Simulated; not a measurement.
## Geometry relaxation of SiH4

System: SiH4.
Method: RKS PBE0-D4/def2-TZVP.

Figures and captions count atoms from 1; the log counts them from 0 in places.

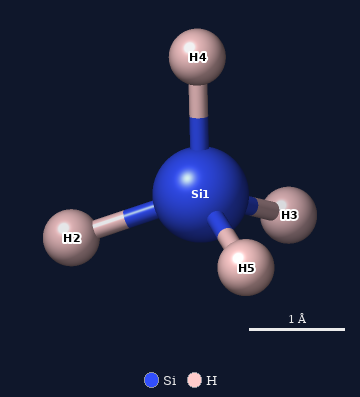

Figure 1. The input geometry (ball-and-stick view, seen at a tilt; atoms are numbered from 1 in the order of the input).

## Input
```yaml
crystal:
  periodic: [false, false, false]
  atoms:
    - {symbol: Si, position_ang: [-0.976710, 1.598085, 1.697659]}
    - {symbol: H, position_ang: [-1.747066, 0.798178, 0.712792]}
    - {symbol: H, position_ang: [-1.247159, 3.041826, 1.481081]}
    - {symbol: H, position_ang: [-1.387197, 1.219583, 3.073281]}
    - {symbol: H, position_ang: [0.474039, 1.335983, 1.523901]}
basis:
  gaussian: {orbitals: def2-TZVP}
hamiltonian: {xc: pbe0, dispersion: d4}
relax: {f_tol: 0.005, max_steps: 200}
```

Hardware: 4 threads of Arm Neoverse V1, 23 GiB of memory available, shared host.

Launched with:
```bash
dft run in.yaml --threads 4 --pin off --events-out ev --progress --plain --max-ram 9574MiB
```

## Output
```
Functional definition: PBE0
  name "PBE0"
  cite "Adamo & Barone, J. Chem. Phys. 110, 6158 (1999) doi:10.1063/1.478522"
  cite "Perdew, Burke & Ernzerhof, Phys. Rev. Lett. 77, 3865 (1996) doi:10.1103/PhysRevLett.77.3865"
  parent pbe
  parameter a = 0.25
  parameter kappa = 0.804
  parameter beta = 0.06672455060314922
  exchange = (1 - a)*pbe_x(kappa = kappa, mu = beta*pi^2/3) + a*exact_x
  correlation = pbe_c(beta = beta)
444 factors; their error is unknown
mean field evaluation 1: about -7938.7876 eV, gradient 8.5e0 eV
mean field evaluation 2: about -7939.0065 eV, gradient 3.9e0 eV
mean field evaluation 4: about -7939.0511 eV, gradient 7.9e-2 eV
mean field evaluation 8: about -7939.0854 eV, gradient 4.1e-4 eV
mean field -7939.08539390 eV, -291.7560069204 hartree, gradient 3.4e-5 eV, S^2 0.000000; 0 other end points of the search recorded, 0 dependent functions left out
the calculation of the forces begins
reference -7939.08542020 eV, -291.7560078869 hartree; 9, 9 occupied and 52, 52 virtual orbitals, 444 factors
relax step   1: F+E_penalty+E_count = -7939.11997501 eV  Δ(F+E_penalty+E_count) = +0.000e0 eV  max|allowed force component| = 1.219e-2 eV/Å  Δτ_max = 0.0000 Å  (17 SCF iters, accepted)
these checks for a lower state are left out or cut short: starts, cluster_reference, orbital_swaps, neighbouring_geometries, increment
444 factors; their error is unknown
mean field -7939.08540026 eV, -291.7560071541 hartree, gradient 4.8e-5 eV, S^2 0.000000; 0 other end points of the search recorded, 0 dependent functions left out
the calculation of the forces begins
reference -7939.08542656 eV, -291.7560081206 hartree; 9, 9 occupied and 52, 52 virtual orbitals, 444 factors
relax step   2: F+E_penalty+E_count = -7939.11998160 eV  Δ(F+E_penalty+E_count) = -6.593e-6 eV  max|allowed force component| = 1.703e-3 eV/Å  Δτ_max = 0.0008 Å  (14 SCF iters, accepted)
444 factors; their error is unknown
mean field evaluation 16: about -7939.0854 eV, gradient 4.8e-5 eV
mean field -7939.08540026 eV, -291.7560071541 hartree, gradient 4.8e-5 eV, S^2 0.000000; 1 other end points of the search recorded, 0 dependent functions left out
the calculation of the forces begins
reference -7939.08542656 eV, -291.7560081206 hartree; 9, 9 occupied and 52, 52 virtual orbitals, 444 factors
Total energy: -7939.12000790 eV, -291.7572789616 hartree
Atom 0 at    -0.976834     1.598823     1.697730 Å, force    -0.000118     0.000647     0.000965 eV/Å
Atom 1 at    -1.746607     0.797685     0.712986 Å, force    -0.001496    -0.000645    -0.001627 eV/Å
Atom 2 at    -1.247336     3.042580     1.481079 Å, force     0.000161    -0.000720     0.000094 eV/Å
Atom 3 at    -1.387173     1.219213     3.073184 Å, force    -0.000250     0.000352     0.000673 eV/Å
Atom 4 at     0.473856     1.335355     1.523735 Å, force     0.001703     0.000366    -0.000106 eV/Å
Dipole moment:    -0.000015     0.000089    -0.000016 e Å
```

## Trajectory as extended XYZ (Å, eV, eV/Å), 2 frames, from step=1 to step=2
```
5
Properties=species:S:1:pos:R:3:forces:R:3 step=1 energy=-7939.11997
Si   -0.9767    1.5981    1.6977   -0.0021   0.0122   0.0038
H    -1.7471    0.7982    0.7128   -0.0018  -0.0062  -0.0039
H    -1.2472    3.0418    1.4811   -0.0003   0.0009  -0.0002
H    -1.3872    1.2196    3.0733   -0.0003  -0.0029   0.0014
H     0.4740    1.3360    1.5239    0.0044  -0.0040  -0.0012
5
Properties=species:S:1:pos:R:3:forces:R:3 step=2 energy=-7939.11998
Si   -0.9768    1.5988    1.6977   -0.0001   0.0006   0.0010
H    -1.7466    0.7977    0.7130   -0.0015  -0.0006  -0.0016
H    -1.2473    3.0426    1.4811    0.0002  -0.0007   0.0001
H    -1.3872    1.2192    3.0732   -0.0003   0.0004   0.0007
H     0.4739    1.3354    1.5237    0.0017   0.0004  -0.0001
```

## Key numbers

| quantity | value |
| --- | --- |
| outcome | converged |
| total energy | −7939.1200 eV |
| mean-field energy | −7939.0854 eV |
| dispersion energy | −0.0346 eV |
| SCF solution under orbital rotations | stable |
| largest force (length of the vector) at the end | 0.002 eV/Å |
| dipole moment | 0.00 D |
| wall time | 0.7 s (CPU time 2.1 s) |
| peak memory | 0.5 GiB |
